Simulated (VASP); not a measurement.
**ZnO: single-point calculation (part 1 of 2)**

ZnO (P6₃/mmc, 4 atoms in the cell), computed with Kohn-Sham DFT of a periodic cell, PBE, spin-orbit coupling, VASP PAW PBE potentials, recommended, no spin polarisation (VASP 6.6.1).

The structure derives from a Materials Project entry. It belongs to a series of runs on one base structure; here: grid = ENCUT=350 k=7x7x3 EDIFF=1e-07 PREC=Accurate LASPH=True LREAL=Auto SIGMA=0.02.

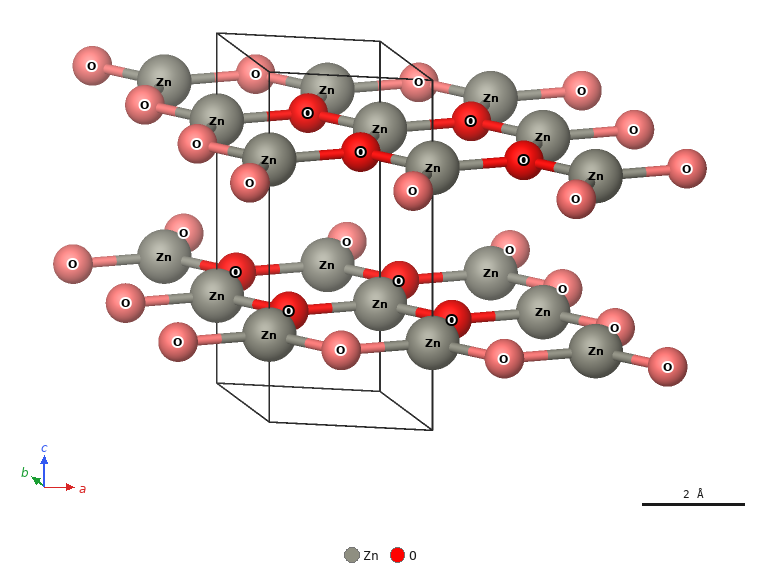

Fig. 1: The structure (ball-and-stick view of the cell of the calculation, repeated 2 × 2 × 1, seen slightly off an axis; neighbours outside the cell are drawn fainter).

### INCAR
```
PREC = Accurate ; ENCUT = 350
EDIFF = 1E-7 ; ISMEAR = 0
SIGMA = 0.02 ; LREAL = Auto
LASPH = True ; NELM = 100
ALGO = Normal ; ISIF = 2
LWAVE = False ; LCHARG = False
MAGMOM = 0 0 0 0 0 0 0 0 0 0 0 0 ; LORBIT = 11
LSORBIT = True ; GGA_COMPAT = False
GGA = PE ; NBANDS = 52
```

### KPOINTS
```
regular mesh
0
Gamma
  7 7 3
```

### POSCAR
```
ZnO
1.0
    3.2879671587      0.0000000000      0.0000000000
   -1.6439835793      2.8474630862      0.0000000000
    0.0000000000      0.0000000000      7.1304413500
Zn O
2 2
Direct
    0.0000000000      0.0000000000      0.2500000000
    0.0000000000      0.0000000000      0.7500000000
    0.6666666667      0.3333333333      0.7500000000
    0.3333333333      0.6666666667      0.2500000000
```

Run on 1 thread of AMD EPYC (Zen 3), 128 GiB of memory available, shared host.

Launch command:
```bash
cat potpaw_PBE.64/Zn/POTCAR potpaw_PBE.64/O/POTCAR > POTCAR
mpirun -np 1 vasp_ncl > vasp.out
```

### OSZICAR
```
N       E                     dE             d eps       ncg     rms          rms(c)
DAV:   1     0.311529084150E+03    0.31153E+03   -0.13286E+04  1664   0.139E+03
DAV:   2     0.295575344337E+02   -0.28197E+03   -0.25924E+03  1744   0.368E+02
DAV:   3    -0.189989783980E+02   -0.48557E+02   -0.47554E+02  1880   0.154E+02
DAV:   4    -0.208685637691E+02   -0.18696E+01   -0.18618E+01  1860   0.332E+01
DAV:   5    -0.208806435291E+02   -0.12080E-01   -0.12077E-01  1860   0.274E+00    0.156E+01
DAV:   6    -0.168652404268E+02    0.40154E+01   -0.78685E+00  2608   0.690E+01    0.893E+00
DAV:   7    -0.171117736895E+02   -0.24653E+00   -0.35949E+00  1744   0.157E+01    0.553E+00
DAV:   8    -0.171439703761E+02   -0.32197E-01   -0.95804E-01  2232   0.904E+00    0.220E+00
DAV:   9    -0.170393528068E+02    0.10462E+00   -0.26669E-01  2252   0.899E+00    0.366E-01
DAV:  10    -0.170451645522E+02   -0.58117E-02   -0.63804E-02  1760   0.193E+00    0.135E-01
DAV:  11    -0.170458552287E+02   -0.69068E-03   -0.86583E-04  1836   0.310E-01    0.112E-01
DAV:  12    -0.170460574125E+02   -0.20218E-03   -0.32096E-04  1816   0.200E-01    0.213E-02
DAV:  13    -0.170460759147E+02   -0.18502E-04   -0.45673E-05  1836   0.612E-02    0.143E-02
DAV:  14    -0.170460807371E+02   -0.48224E-05   -0.11583E-05  1732   0.710E-02    0.123E-02
DAV:  15    -0.170460783882E+02    0.23489E-05   -0.56628E-06  2284   0.464E-02    0.120E-03
DAV:  16    -0.170460782864E+02    0.10182E-06   -0.17403E-06  1760   0.111E-02    0.986E-04
DAV:  17    -0.170460780987E+02    0.18763E-06   -0.84891E-08  1156   0.375E-03    0.687E-04
DAV:  18    -0.170460781297E+02   -0.30977E-07   -0.88059E-09   916   0.152E-03
   1 F= -.17046078E+02 E0= -.17046078E+02  d E =-.132060E-36  mag=     0.0000    -0.0000     0.0000
```

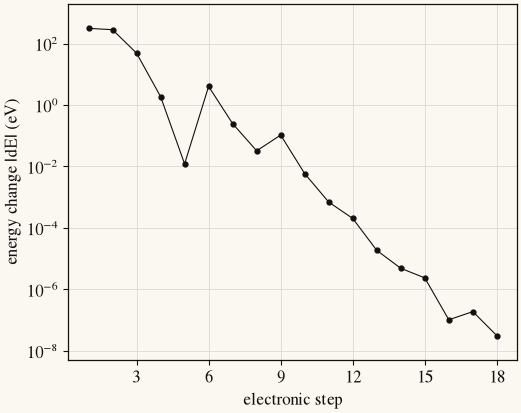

Fig. 2: Convergence of the self-consistent field: energy change |dE| against the electronic step. It takes 18 electronic steps. The density is held fixed in the first few steps, and dE rises again when its update begins.

### Parts of OUTCAR
```
PREC = Accurate
   ENCUT = 350
   EDIFF = 1E-7
   ISMEAR = 0
   LREAL = Auto
   LASPH = True
   NELM = 100
   ISIF = 2
   LORBIT = 11
   LSORBIT = True
   GGA = PE

 Found     16 irreducible k-points:

 Following reciprocal coordinates:
            Coordinates               Weight
  0.000000  0.000000  0.000000      1.000000
  0.142857 -0.000000  0.000000      6.000000
  0.285714 -0.000000  0.000000      6.000000
  0.428571 -0.000000  0.000000      6.000000
  0.142857  0.142857  0.000000      6.000000
  0.285714  0.142857  0.000000     12.000000
   k-points           NKPTS =     16   k-points in BZ     NKDIM =     16   number of bands    NBANDS=     52
   number of dos      NEDOS =    301   number of ions     NIONS =      4
   total plane-waves  NPLWV =  19200
   dimension x,y,z NGX =    20 NGY =   20 NGZ =   48
   dimension x,y,z NGXF=    40 NGYF=   40 NGZF=   96
   ions per type =               2   2
   NGX,Y,Z   is equivalent  to a cutoff of  10.11, 10.11, 11.19 a.u.
   NGXF,Y,Z  is equivalent  to a cutoff of  20.22, 20.22, 22.38 a.u.
 SYSTEM =  unknown system
   PREC   = accura    normal or accurate (medium, high low for compatibility)
   ISTART =      0    job   : 0-new  1-cont  2-samecut
   ICHARG =      2    charge: 1-file 2-atom 10-const
   ISPIN  =      1    spin polarized calculation?
   LNONCOLLINEAR =      T non collinear calculations
   LSORBIT =      T    spin-orbit coupling
   LASPH  =      T    aspherical Exc in radial PAW
   ENCUT  =  350.0 eV  25.72 Ry    5.07 a.u.   5.02  5.02 10.88*2*pi/ulx,y,z
   NELM   =    100;   NELMIN=  2; NELMDL= -5     # of ELM steps
   EDIFF  = 0.1E-06   stopping-criterion for ELM
   LREAL  =      T    real-space projection
   EDIFFG = 0.1E-05   stopping-criterion for IOM
   NSW    =      0    number of steps for IOM
   IBRION =     -1    ionic relax: 0-MD 1-quasi-New 2-CG
   NFREE  =      0    steps in history (QN), initial steepest desc. (CG)
   ISIF   =      2    stress and relaxation
   ISYM   =      2    0-nonsym 1-usesym 2-fastsym
   POTIM  = 0.5000    time-step for ionic-motion
   TEBEG  =    0.0;   TEEND  =   0.0 temperature during run
   PSTRESS=    0.0 pullay stress
   NELECT =      36.0000    total number of electrons
   NUPDOWN=      -1.0000    fix difference up-down
   EMIN   =  10.00;   EMAX   =-10.00  energy-range for DOS
   EFERMI =   0.00;   METHOD = LEGACY
   ISMEAR =     0;   SIGMA  =   0.02  broadening in eV -4-tet -1-fermi 0-gaus
   EFERMI_NEDOS =   21; number of points for ismear=-14 and -15
   IALGO  =     38    algorithm
   IMIX   =      4    mixing-type and parameters
     AMIX     =   0.40;   BMIX     =  1.00
     AMIX_MAG =   1.60;   BMIX_MAG =  1.00
  volume/ion in A,a.u.               =      16.69       112.63
  Fermi-wavevector in a.u.,A,eV,Ry     =   1.332524  2.518105 24.158775  1.775620
  Thomas-Fermi vector in A             =   2.461452
   LORBIT       =     11    0 simple, 1 ext, 2 COOP (PROOUT), +10 PAW based schemes
   GGA     = PE    functional components
   LHFCALC =     F    Hartree Fock is set to
   AEXX    =    0.0000 exact exchange contribution
   IVDW    =     0    specifies the selected vdW correction
   LEPSILON=     F    determine dielectric tensor
   LRPA    =     F    only Hartree local field effects (RPA)
 Gauss-broadening in eV      SIGMA  =   0.02
  energy-cutoff  :      350.00
  volume of cell :       66.76
 maximum number of plane-waves:      2010
 NGX is ok and might be reduce to    20
   NGX =  9   NGY =  9   NGZ = 21

 number of electron      35.9999997 magnetization      -0.0000000     -0.0000000     -0.0000000

 number of electron      35.9999997 magnetization      -0.0000000      0.0000000      0.0000000

 number of electron      35.9999997 magnetization      -0.0000000     -0.0000000      0.0000000

 number of electron      35.9999997 magnetization       0.0000000      0.0000000      0.0000000

 Free energy of the ion-electron system (eV)
  ---------------------------------------------------
  ext. energy  EPLUGINS =         0.00000000
  ---------------------------------------------------
  free energy    TOTEN  =       -17.04607813 eV

  energy without entropy =      -17.04607813  energy(sigma->0) =      -17.04607813

 E-fermi :  -0.5396     XC(G=0):  -8.9237     alpha+bet : -5.6351

 val. band max:       -0.7140937899   @ k =   0.0000   0.0000   0.3333
 cond. band min:       0.0506654822   @ k =   0.0000   0.0000   0.0000
 fundamental gap:      0.7647592721
 Fermi energy:        -0.5395776492

 k-point     1 :       0.0000    0.0000    0.0000
  band No.  band energies     occupation
      1     -18.2620      1.00000
      2     -18.2620      1.00000
      3     -18.1870      1.00000
      4     -18.1870      1.00000
      5      -6.9638      1.00000
      6      -6.9638      1.00000
      7      -6.9483      1.00000
      8      -6.9483      1.00000
      9      -6.7787      1.00000
     10      -6.7787      1.00000
     11      -6.7620      1.00000
     12      -6.7620      1.00000
     13      -5.8274      1.00000
     14      -5.8274      1.00000
     15      -5.6982      1.00000
     16      -5.6982      1.00000
     17      -5.4500      1.00000
     18      -5.4500      1.00000
     19      -5.4415      1.00000
     20      -5.4415      1.00000
     21      -5.4047      1.00000
     22      -5.4047      1.00000
     23      -5.3007      1.00000
     24      -5.3007      1.00000
     25      -3.9446      1.00000
     26      -3.9446      1.00000
     27      -2.4981      1.00000
     28      -2.4981      1.00000
     29      -0.7996      1.00000
     30      -0.7996      1.00000
     31      -0.7994      1.00000
     32      -0.7994      1.00000
     33      -0.7225      1.00000
     34      -0.7225      1.00000
     35      -0.7209      1.00000
     36      -0.7209      1.00000
     37       0.0507      0.00000
     38       0.0507      0.00000
     39       2.5781      0.00000
     40       2.5781      0.00000
     41       4.4113      0.00000
     42       4.4113      0.00000
     43      10.2035      0.00000
     44      10.2035      0.00000
     45      10.3263      0.00000
     46      10.3263      0.00000
     47      12.0028      0.00000
     48      12.0028      0.00000

 k-point     2 :       0.1429   -0.0000    0.0000
  band No.  band energies     occupation
      1     -18.1751      1.00000
      2     -18.1751      1.00000
      3     -18.1041      1.00000
      4     -18.1041      1.00000
      5      -6.9415      1.00000
      6      -6.9415      1.00000
      7      -6.9323      1.00000
      8      -6.9323      1.00000
      9      -6.7002      1.00000
     10      -6.7002      1.00000
     11      -6.6867      1.00000
     12      -6.6867      1.00000
     13      -5.8240      1.00000
     14      -5.8240      1.00000
     15      -5.7792      1.00000
     16      -5.7792      1.00000
     17      -5.5227      1.00000
     18      -5.5227      1.00000
     19      -5.5082      1.00000
     20      -5.5082      1.00000
     21      -5.4302      1.00000
     22      -5.4302      1.00000
     23      -5.2988      1.00000
     24      -5.2988      1.00000
     25      -3.5338      1.00000
     26      -3.5338      1.00000
     27      -2.2963      1.00000
     28      -2.2963      1.00000
     29      -1.8637      1.00000
     30      -1.8637      1.00000
     31      -1.5806      1.00000
     32      -1.5806      1.00000
     33      -1.1062      1.00000
     34      -1.1062      1.00000
     35      -1.0681      1.00000
     36      -1.0681      1.00000
     37       1.1580      0.00000
     38       1.1580      0.00000
     39       3.5005      0.00000
     40       3.5005      0.00000
     41       4.3699      0.00000
     42       4.3699      0.00000
     43       9.9744      0.00000
     44       9.9744      0.00000
     45      10.4188      0.00000
     46      10.4188      0.00000
     47      10.7488      0.00000
     48      10.7488      0.00000

 k-point     3 :       0.2857   -0.0000    0.0000
  band No.  band energies     occupation
      1     -17.9669      1.00000
      2     -17.9669      1.00000
      3     -17.9173      1.00000
      4     -17.9173      1.00000
      5      -6.8955      1.00000
      6      -6.8955      1.00000
      7      -6.8912      1.00000
      8      -6.8912      1.00000
      9      -6.3869      1.00000
     10      -6.3869      1.00000
     11      -6.3734      1.00000
     12      -6.3734      1.00000
     13      -5.9755      1.00000
     14      -5.9755      1.00000
     15      -5.8685      1.00000
     16      -5.8685      1.00000
     17      -5.5921      1.00000
     18      -5.5921      1.00000
     19      -5.5585      1.00000
     20      -5.5585      1.00000
     21      -5.4355      1.00000
     22      -5.4355      1.00000
     23      -5.2737      1.00000
     24      -5.2737      1.00000
     25      -3.2932      1.00000
     26      -3.2932      1.00000
     27      -2.9914      1.00000
     28      -2.9914      1.00000
     29      -2.6888      1.00000
     30      -2.6888      1.00000
     31      -1.8775      1.00000
     32      -1.8775      1.00000
     33      -1.8670      1.00000
     34      -1.8670      1.00000
     35      -1.8080      1.00000
     36      -1.8080      1.00000
     37       2.6870      0.00000
     38       2.6870      0.00000
     39       4.2518      0.00000
     40       4.2518      0.00000
     41       5.1282      0.00000
     42       5.1282      0.00000
     43       8.4378      0.00000
     44       8.4378      0.00000
     45       9.3311      0.00000
     46       9.3311      0.00000
     47       9.7628      0.00000
     48       9.7628      0.00000
```

Cost: the PBE single point with spin-orbit coupling behind this (4 atoms in its input) took 2.7 min of wall time on one MPI rank of AMD EPYC 7R43 (Zen 3). The machine was shared, so the time is rough.
